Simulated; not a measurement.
# NMR shift of metallic SnPt3 from a Zeeman field

Aim: the contact shift that conduction electrons give to the nuclei of SnPt3, and how far it is converged.

Method: DFT, PBE, plane-wave PAW, default files (PAW set soft_2), collinear spin, scalar-relativistic.

### Step 1. The structure

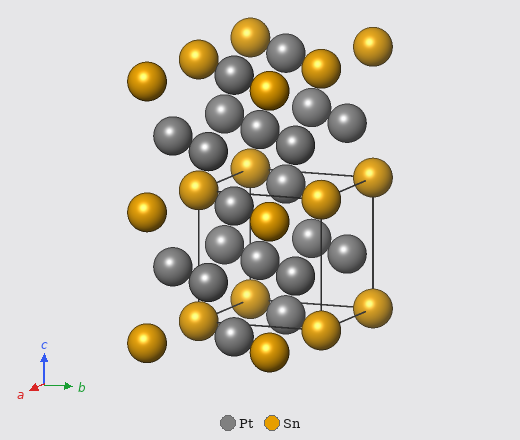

Start, viewed slightly off an axis; platinum grey, tin orange. 2×1×2 cells are drawn. Some periodic images of atoms are drawn too.

As a file:

```cif
data_structure
_symmetry_space_group_name_H-M 'P 1'
_symmetry_Int_Tables_number 1
_cell_length_a 4.0000
_cell_length_b 4.0000
_cell_length_c 4.0000
_cell_angle_alpha 90.000
_cell_angle_beta 90.000
_cell_angle_gamma 90.000
_cell_volume 64.00
loop_
_atom_site_label
_atom_site_type_symbol
_atom_site_fract_x
_atom_site_fract_y
_atom_site_fract_z
_atom_site_occupancy
Pt1 Pt 0.50000 0.50000 0.00000 1
Pt2 Pt 0.50000 0.00000 0.50000 1
Pt3 Pt 0.00000 0.50000 0.50000 1
Sn4 Sn 0.00000 0.00000 0.00000 1
```

The cell is an entry of the Crystallography Open Database; it need not be the form that is stable at ambient conditions.

### Step 2. Applying a field to the spins

A field acting on the spins alone polarises the electrons at the Fermi level, and through exchange the cores. The spin density that this leaves at a nucleus gives the contact field (2μ₀/3) μB ρ_s, and its ratio to B is the isotropic contact shift K; the spin-dipolar anisotropy is not included. The field, 300 T, is far above laboratory fields so that the moment stands clear of numerical noise; it splits the spins by 35 meV, against a smearing of 70 meV. The net moment comes from states near the Fermi level, so the mesh must be dense.

Contents of input.yaml:

```yaml
crystal:
  lattice:
    - [4.0, 0.0, 0.0]
    - [0.0, 4.0, 0.0]
    - [0.0, 0.0, 4.0]
  atoms:
    - { symbol: Pt, position: [0.5, 0.5, 0.0] }
    - { symbol: Pt, position: [0.5, 0.0, 0.5] }
    - { symbol: Pt, position: [0.0, 0.5, 0.5] }
    - { symbol: Sn, position: [0.0, 0.0, 0.0] }
kpoints:
  mp_grid: { grid: [11, 11, 11] }
scf:
  lower_state_search: "off"
  occupations: { method: fermi_dirac, width: 0.07 }
  convergence: { dr2_threshold: 1.0e-10 }
hamiltonian:
  xc: pbe
output:
  efg: { contact_densities: true }
  forces: false
  dos: { de: 0.02 }
  write_density: true
  write_potential: true
  elf: true
  volumetric_format: npy
magnetization:
  spin_polarized: true
  magnetic_field: 300
```

The run is started by

```
> dft run input.yaml --threads 4 --pin off --max-ram 8192MiB --backend cpu --events-out ev --progress --plain --runs-dir out
```

Numbers of over 12 decimals in the logs are rounded to 6 here.

The log of the run:

```text
[a pick of lines, long numbers rounded; other set-up, energy and force rows are left out]
Functional definition: PBE
Basis set: ecut = 420 eV, 1237 PW (Γ)
Symmetry: 48 space group operations
k-points: 56 of 1331
SCF iter   1: F=—  HF=-43596.054575 eV  |F-HF|=—  |Δ(HF+E_count)|=         —  Δρ=4.37e-2 (↑4.29e-2 ↓4.37e-2)  dr2=5.42e0  dr2_m=1.40e-4  M=0.028 μB ∫|m|=0.028 μB  β_m=1.00  ethr=3.10e-3  ⟨swp⟩=6.0  Hψ=16438  notcnv=0  defer=2
preconditioner: auto → Kerker (q_TF=auto, 2.756 Å⁻¹)  [metal: Δε(μ)=0.005 eV  Ē_g=12.893 eV  σ=0.070 eV  W_gap=0.02  n_scr=26 (ndim 8)  ℏωp=30.8 eV  f_vac=0.000  D(μ)=1.63/eV (n_scr^D=6)]
SCF iter   2: F=—  HF=-43595.171006 eV  |F-HF|=—  |Δ(HF+E_count)|=   8.84e-1  Δρ=2.76e-2 (↑2.74e-2 ↓2.76e-2)  dr2=2.10e0  dr2_m=5.49e-6  M=0.031 μB ∫|m|=0.032 μB  β_m=0.30  ethr=3.10e-3  ⟨swp⟩=2.0  Hψ=6063  notcnv=0  defer=92
SCF iter   3: F=—  HF=-43592.032273 eV  |F-HF|=—  |Δ(HF+E_count)|=    3.14e0  Δρ=4.43e-2 (↑3.86e-2 ↓4.43e-2)  dr2=2.08e-1  dr2_m=9.70e-1  M=3.056 μB ∫|m|=3.057 μB  ethr=3.09e-3  ⟨swp⟩=2.1  Hψ=6892  notcnv=0  defer=92
SCF iter   4: F=—  HF=-43594.298553 eV  |F-HF|=—  |Δ(HF+E_count)|=         —  Δρ=3.51e-2 (↑3.37e-2 ↓3.51e-2)  dr2=4.57e-2  dr2_m=6.68e-1  M=0.351 μB ∫|m|=0.464 μB  β_m=0.30  ethr=3.06e-4  ⟨swp⟩=2.6  Hψ=6811  notcnv=0  defer=132
SCF iter   5: F=—  HF=-43594.459038 eV  |F-HF|=—  |Δ(HF+E_count)|=   1.60e-1  Δρ=2.60e-2 (↑2.51e-2 ↓2.60e-2)  dr2=2.61e-2  dr2_m=3.67e-1  M=0.276 μB ∫|m|=0.376 μB  β_m=0.30  ethr=6.73e-5  ⟨swp⟩=1.0  Hψ=4460  notcnv=0  defer=132
SCF iter   6: F=—  HF=-43594.550266 eV  |F-HF|=—  |Δ(HF+E_count)|=   9.12e-2  Δρ=1.89e-2 (↑1.89e-2 ↓1.82e-2)  dr2=1.03e-3  dr2_m=2.02e-1  M=0.222 μB ∫|m|=0.311 μB  β_m=0.30  ethr=3.84e-5  ⟨swp⟩=2.0  Hψ=7028  notcnv=0  defer=132
SCF iter   7: F=—  HF=-43594.594859 eV  |F-HF|=—  |Δ(HF+E_count)|=   4.46e-2  Δρ=1.41e-2 (↑1.41e-2 ↓1.36e-2)  dr2=4.65e-4  dr2_m=1.12e-1  M=0.182 μB ∫|m|=0.258 μB  β_m=0.30  ethr=1.51e-6  ⟨swp⟩=2.1  Hψ=7827  notcnv=0  defer=132
SCF iter   8: F=—  HF=-43594.619666 eV  |F-HF|=—  |Δ(HF+E_count)|=   2.48e-2  Δρ=1.04e-2 (↑1.04e-2 ↓1.04e-2)  dr2=8.33e-5  dr2_m=6.33e-2  M=0.150 μB ∫|m|=0.214 μB  β_m=0.30  ethr=6.85e-7  ⟨swp⟩=2.0  Hψ=8038  notcnv=0  defer=132
SCF iter   9: F=—  HF=-43594.633401 eV  |F-HF|=—  |Δ(HF+E_count)|=   1.37e-2  Δρ=7.89e-3 (↑7.82e-3 ↓7.89e-3)  dr2=6.73e-5  dr2_m=3.62e-2  M=0.124 μB ∫|m|=0.179 μB  β_m=0.65  ethr=1.22e-7  ⟨swp⟩=2.0  Hψ=8280  notcnv=0  defer=132
SCF iter  10: F=—  HF=-43594.652038 eV  |F-HF|=—  |Δ(HF+E_count)|=   1.86e-2  Δρ=6.02e-4 (↑6.02e-4 ↓5.88e-4)  dr2=5.33e-6  dr2_m=2.07e-4  M=0.035 μB ∫|m|=0.049 μB  β_m=0.82  ethr=9.89e-8  ⟨swp⟩=3.1  Hψ=10054  notcnv=0  defer=132
SCF iter  11: F=—  HF=-43594.652226 eV  |F-HF|=—  |Δ(HF+E_count)|=         —  Δρ=3.85e-4 (↑3.85e-4 ↓3.75e-4)  dr2=1.69e-6  dr2_m=8.46e-5  M=0.022 μB ∫|m|=0.022 μB  β_m=0.82  ethr=7.84e-9  ⟨swp⟩=6.8  Hψ=19562  notcnv=0  defer=38
SCF iter  12: F=—  HF=-43594.652265 eV  |F-HF|=—  |Δ(HF+E_count)|=   3.87e-5  Δρ=1.54e-4 (↑1.51e-4 ↓1.54e-4)  dr2=3.49e-7  dr2_m=1.36e-5  M=0.025 μB ∫|m|=0.025 μB  β_m=0.91  ethr=2.48e-9  ⟨swp⟩=2.0  Hψ=9310  notcnv=0  defer=38
SCF iter  13: F=—  HF=-43594.652273 eV  |F-HF|=—  |Δ(HF+E_count)|=   8.15e-6  Δρ=1.02e-5 (↑1.02e-5 ↓9.16e-6)  dr2=2.90e-8  dr2_m=5.25e-8  M=0.027 μB ∫|m|=0.028 μB  β_m=0.96  ethr=5.14e-10  ⟨swp⟩=2.7  Hψ=8626  notcnv=0  defer=38
SCF iter  14: F=—  HF=-43594.652273 eV  |F-HF|=—  |Δ(HF+E_count)|=   7.14e-8  Δρ=2.03e-6 (↑9.12e-7 ↓2.03e-6)  dr2=2.37e-9  dr2_m=9.45e-10  M=0.027 μB ∫|m|=0.028 μB  β_m=0.93  ethr=4.27e-11  ⟨swp⟩=2.4  Hψ=8755  notcnv=0  defer=38
SCF iter  15: F=—  HF=-43594.652273 eV  |F-HF|=—  |Δ(HF+E_count)|=  2.47e-10  Δρ=3.90e-7 (↑3.47e-7 ↓3.90e-7)  dr2=5.65e-10  dr2_m=2.71e-11  M=0.027 μB ∫|m|=0.028 μB  β_m=0.97  ethr=3.49e-12  ⟨swp⟩=2.0  Hψ=6942  notcnv=0  defer=38
SCF iter  16: F=-43594.652273 eV  HF=-43594.652273 eV  |F-HF|=4.37e-11  |Δ(HF+E_count)|=  1.31e-10  Δρ=1.13e-7 (↑1.03e-7 ↓1.13e-7)  dr2=4.40e-11  dr2_m=2.53e-12  M=0.027 μB ∫|m|=0.028 μB  β_m=0.98  ethr=1.00e-12  ⟨swp⟩=4.2  Hψ=14373  notcnv=0
SCF iter  17: F=-43594.652273 eV  HF=-43594.652273 eV  |F-HF|=0.00e0  |Δ(HF+E_count)|=  1.46e-11  Δρ=3.11e-8 (↑3.11e-8 ↓2.47e-8)  dr2=2.47e-12  dr2_m=1.28e-13  M=0.027 μB ∫|m|=0.028 μB  ethr=1.00e-12  ⟨swp⟩=1.0  Hψ=9511  notcnv=0
SCF converged after 17 iterations
Magnetization: 0.0274 μB (34.0137 up, 33.9863 down)
Absolute magnetization: 0.0280 μB (∫|ρ↑−ρ↓|, with the PAW one-centre terms)
Per-site moments (μB) at R_I (Å): [(0.00904841, 1.166726), (0.00904841, 1.166726), (0.00904841, 1.166726), (0.000127459, 1.166726)]
Free energy (F): -43594.652273 eV
Fermi energy:    21.766173 eV
--- PAW observables at the nuclei: V_zz in 10²¹ V/m², potentials from the cell's mean, atoms counted from 1 ---
  atom   1  Pt V_zz =   -16.025217   η = 0.0000   by run symmetry: allowed
            electrostatic potential = -16127.285025 V   contact ρ = 12084420.705781 e/Å³   contact ρ_s (e/Å³): all electrons -0.108810, valence -0.072881
  atom   2  Pt V_zz =   -16.025217   η = 0.0000   by run symmetry: allowed
            electrostatic potential = -16127.285025 V   contact ρ = 12084420.705781 e/Å³   contact ρ_s (e/Å³): all electrons -0.108810, valence -0.072881
  atom   3  Pt V_zz =   -16.025217   η = 0.0000   by run symmetry: allowed
            electrostatic potential = -16127.285025 V   contact ρ = 12084420.705781 e/Å³   contact ρ_s (e/Å³): all electrons -0.108810, valence -0.072881
  atom   4  Sn V_zz =    -0.000000   η = 0.0000   by run symmetry: forbidden
            electrostatic potential = -8187.289362 V   contact ρ = 1236323.730349 e/Å³   contact ρ_s (e/Å³): all electrons -0.015832, valence -0.015741
--- Band table (eV; the first three rows and the last of 112) ---
  k-point 0 ↑: bands = ["-76.7356", "-76.7105", "-76.7105", "-31.1167", "-31.1167", "-31.1167", "-30.9819", "-30.9819", "-30.9819", "-30.8454", "-30.8454", "-30.8454", "-0.3046", "-0.3046", "-0.2888", "-0.2888", "-0.2888", "9.6905", "14.5465", "15.9421", "15.9421", "16.0317", "16.0317", "16.0317", "19.0768", "19.0768", "19.0768", "20.4622", "20.4622", "20.4622", "20.4632", "20.4632", "21.3059", "21.8562", "21.8562", "21.8562", "24.7147", "28.0051", "28.0051", "29.5116", "29.5116"]
  k-point 1 ↑: bands = ["-76.7352", "-76.7109", "-76.7105", "-31.1138", "-31.1138", "-31.1120", "-30.9827", "-30.9827", "-30.9821", "-30.8507", "-30.8476", "-30.8476", "-0.3033", "-0.3012", "-0.2886", "-0.2876", "-0.2876", "9.7843", "14.6074", "15.8689", "16.0234", "16.0547", "16.0595", "16.0595", "18.8587", "18.8587", "19.0324", "19.9367", "20.4586", "20.5167", "20.5277", "20.5277", "21.2150", "21.8565", "22.0099", "22.0099", "24.9565", "27.7755", "27.9844", "29.5862", "29.5862"]
  k-point 2 ↑: bands = ["-76.7339", "-76.7122", "-76.7105", "-31.1053", "-31.1053", "-31.0982", "-30.9852", "-30.9852", "-30.9827", "-30.8661", "-30.8537", "-30.8537", "-0.2998", "-0.2919", "-0.2880", "-0.2842", "-0.2842", "10.0616", "14.7546", "15.6342", "16.1196", "16.1335", "16.1335", "16.2613", "18.4763", "18.4763", "18.9111", "19.1755", "20.2921", "20.3874", "20.3874", "20.4313", "20.9615", "21.8572", "22.5873", "22.5873", "24.9332", "27.9276", "28.1159", "29.5473", "29.5473"]
  k-point 55 ↓: bands = ["-76.6792", "-76.6787", "-76.6787", "-31.1162", "-31.0720", "-31.0715", "-31.0715", "-30.8535", "-30.8535", "-30.8528", "-30.7944", "-30.7944", "-0.2690", "-0.2690", "-0.2689", "-0.2094", "-0.2094", "12.1410", "15.2848", "15.4193", "15.4193", "17.7130", "17.7130", "17.8216", "17.8942", "18.1037", "18.1037", "19.1984", "19.1984", "19.2663", "19.7184", "19.7184", "20.8569", "21.4457", "21.4700", "21.4700", "22.8604", "25.4377", "25.4377", "25.8163", "34.0933"]
```

Run time: 10 s. Hardware: 4 threads of Arm Neoverse V1, shared host; peak memory 0.59 GiB.

The moment is 0.0274 μB a cell, a spin susceptibility of 12.7 × 10⁻⁶ emu per mole of atoms. With 7.769 T for 1 e/Å³:

| site | nucleus | contact shift (ppm) | from valence states | rest (mostly cores) |
| --- | --- | --- | --- | --- |
| Pt | 195Pt | -2820 | -1890 | -930 |
| Sn | 119Sn | -410 | -408 | -2.3 |

The split depends on the files: semicore shells that they treat as valence count in the first part.

### Step 3. Is the response linear?

The shift is a ratio that holds only while the moment grows in step with the field, so the field is doubled.

input.yaml, as its differences from that of step 2:

```diff
@@ -21,9 +21,4 @@
   forces: false
-  dos: { de: 0.02 }
-  write_density: true
-  write_potential: true
-  elf: true
-  volumetric_format: npy
 magnetization:
   spin_polarized: true
-  magnetic_field: 300
+  magnetic_field: 600
```

The log of the run:

```text
[a pick of lines, long numbers rounded; other set-up, energy and force rows are left out]
[...]
Basis set: ecut = 420 eV, 1237 PW (Γ)
[... 1 set-up line as in the run before ...]
k-points: 56 of 1331
[...]
SCF converged after 17 iterations
Magnetization: 0.0543 μB (34.0271 up, 33.9729 down)
Absolute magnetization: 0.0555 μB (∫|ρ↑−ρ↓|, with the PAW one-centre terms)
Per-site moments (μB) at R_I (Å): [(0.017927, 1.166726), (0.017927, 1.166726), (0.017927, 1.166726), (0.000272972, 1.166726)]
Free energy (F): -43594.652983 eV
Fermi energy:    21.768352 eV
[...]
atom   1  Pt V_zz =   -16.009367   η = 0.0000   by run symmetry: allowed
[...]
atom   2  Pt V_zz =   -16.009367   η = 0.0000   by run symmetry: allowed
[...]
atom   3  Pt V_zz =   -16.009367   η = 0.0000   by run symmetry: allowed
[...]
atom   4  Sn V_zz =    +0.000000   η = 0.0000   by run symmetry: forbidden
[...]
```

Wall time 9.7 s (4 threads); peak memory 0.57 GiB.

The moment goes from 0.0274 to 0.0543 μB, a factor of 1.98, and the shift of Pt from -2820 to -2790 ppm. The response is linear on all sites, to 3 % of the larger of shift and valence part or 3 ppm; the largest move is +29 ppm, on Pt.

### Step 4. How settled the numbers are

Each row names what differs in the settings from the first run, the PAW files staying the same unless named (PBE, default files (PAW set soft_2), mesh 11×11×11, fermi dirac smearing of 0.07 eV, cutoff 420 eV, 300 T). Shifts in ppm; times on 4 threads of Arm Neoverse V1, shared host.

```csv
run,time,χ_s (10⁻⁶ emu/mol),Pt,Sn
first run,10 s,12.7,-2820,-410
volume × 0.960,9.2 s,12.6,-2770,-395
fermi dirac 0.1 eV,9.7 s,12.1,-2580,-362
PBEsol,9.3 s,12.7,-2590,-433
```

### Step 5. Results

```
195Pt contact shift : -2820 ppm
119Sn contact shift : -410 ppm
spin susceptibility : 12.7 × 10⁻⁶ emu per mole of atoms
```

The spin part of the Knight shift is -2820 ppm on Pt and -410 ppm on Sn in the first run. For its size, with shifts under 60 ppm counted as 60, Sn moves most with the settings. Widening the smearing to 0.1 eV changes the shift of Sn by +48 ppm. No row of the table has a finer mesh on this cell, so the value may still hold a sampling error. Another functional changes the shift of Sn by -23 ppm (PBEsol). Over the rows of this table on the first cell the shift spans -2820 to -2580 ppm on Pt and -433 to -362 ppm on Sn. 1 further run of this session (failed, refused or on trial settings) is not shown. The orbital shift is left out; on d- and f-block metals such as Pt it can be large. Spin-orbit coupling is missing.

[Logs are printed without paths, hosts, clocks, repeated set-up lines and the standing remarks that a program may print on its own settings, such as how far it seeks lower states.]

[Hosts, paths, dates, database ids (printed as entryN), source tags and the programs' standing remarks are cut or masked in the printed files.]
